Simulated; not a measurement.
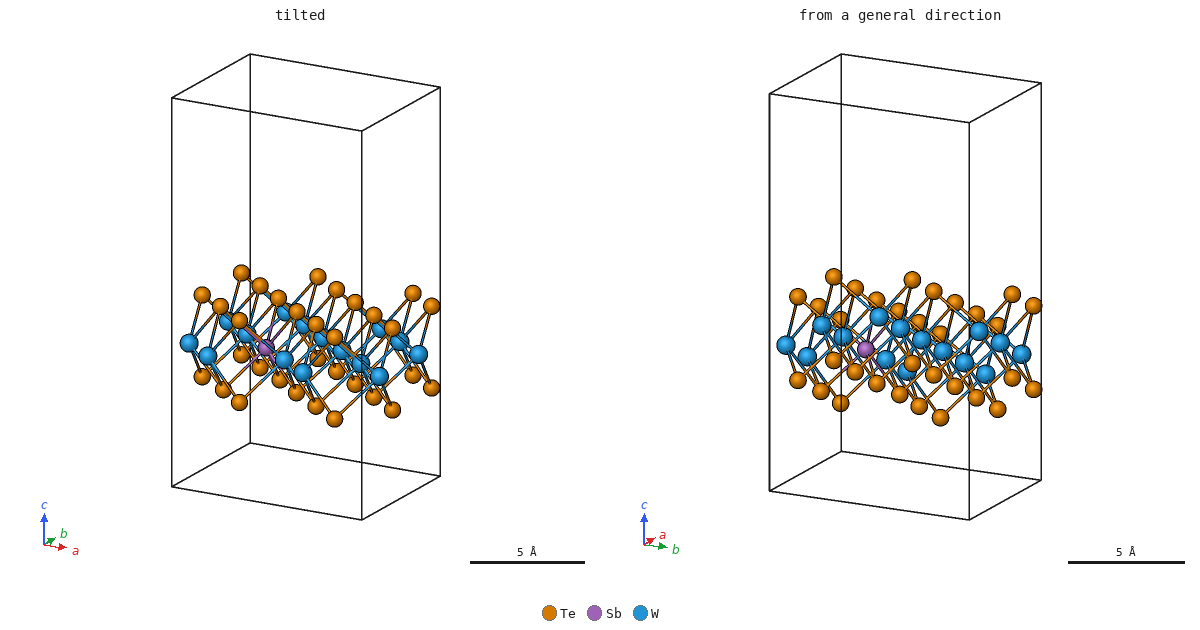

The crystal in a ball-and-stick representation, seen slightly off an axis and from a general direction. The wireframe shows the supercell. The host is Te$_{2}$W, in a cell of 36 sites, and the cell is neutral.

> How does this supercell depart from the perfect host?

Antimony on a tungsten site (a substitutional impurity). It is bonded to six Te in a distorted trigonal prismatic arrangement at about 2.6 to 2.9 Å. Not all metal-metal contacts are counted.

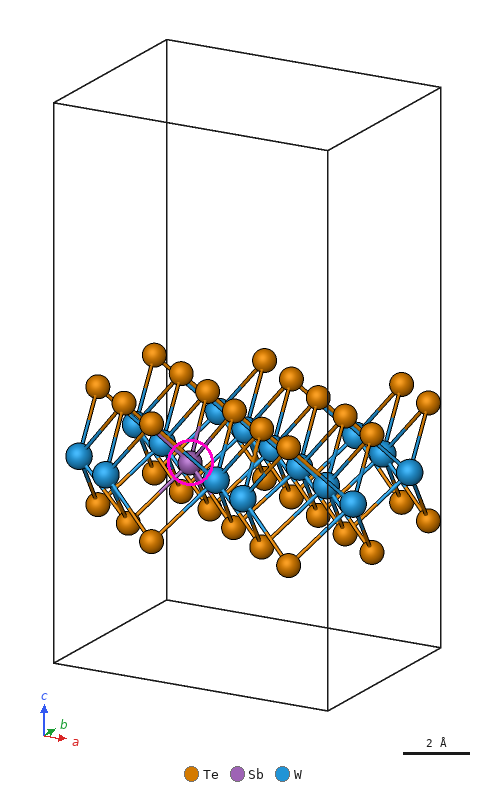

The same cell with a ring at the defect's site.

It goes back to a structure listed in the Materials Project, repeated into a supercell with a point defect put in. Earlier steps of the study, as a rule a relaxation of our own, may have changed the cell and positions, so they can lie some per cent off the listed ones. It was set up as input for a calculation with the program.

Cost: the PBE+D3(BJ) relaxation behind this (36 atoms in its input) was stopped at its time limit after 36 min of wall time on 4 threads of Intel Xeon 6975P-C (Granite Rapids), with a peak memory of 8.5 GiB. The machine was shared, and the program was a development build.
